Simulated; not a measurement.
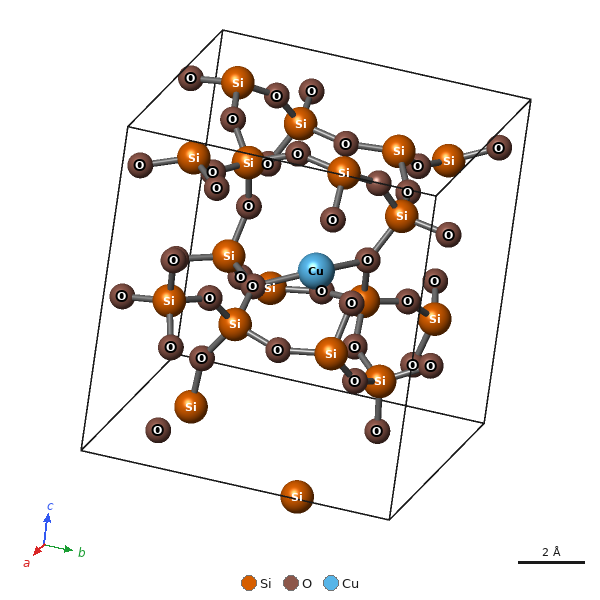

Figure: ball-and-stick view from a general direction. The frame is the supercell; atoms at its boundary are shown with their periodic copies. The host is SiO2, in a cell of 48 sites, and the cell carries a charge of +1.

Spot the defect.

Answer. An interstitial copper atom. It is bonded to two O in a bent arrangement at about 2.0 Å.

Calculation details: DFT PBE, scalar-relativistic, plane waves, PAW; a cutoff energy of 420 eV, a 2×2×2 sampling of the Brillouin zone, Gaussian smearing of 0.01 eV, collinear spins.

Does the defect leave unpaired spin?

Answer. No net moment in this solution.

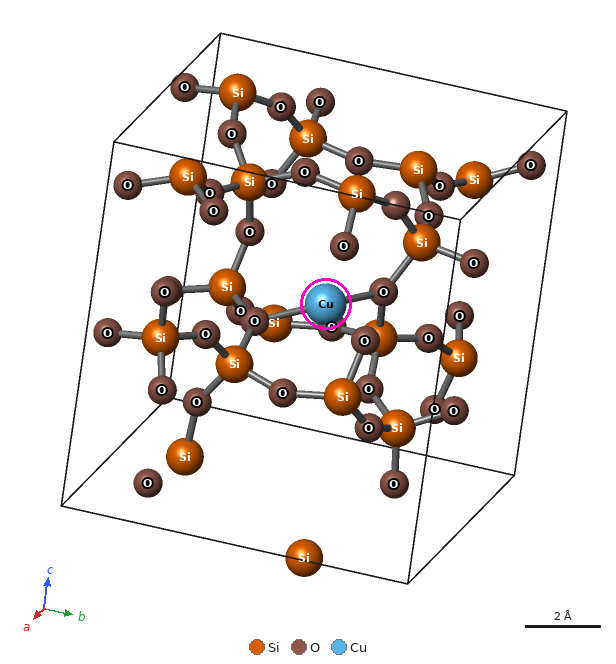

The same cell with a ring at the defect's site.

The atoms were relaxed in the host's cell with DFT PBE, scalar-relativistic, plane waves, PAW.

Timing: the PBE relaxation behind this (49 atoms in its input) took 13 min of wall time on 4 threads of Arm Neoverse V1, with a peak memory of 3 GiB. The machine was shared with other jobs. The program was a development build.
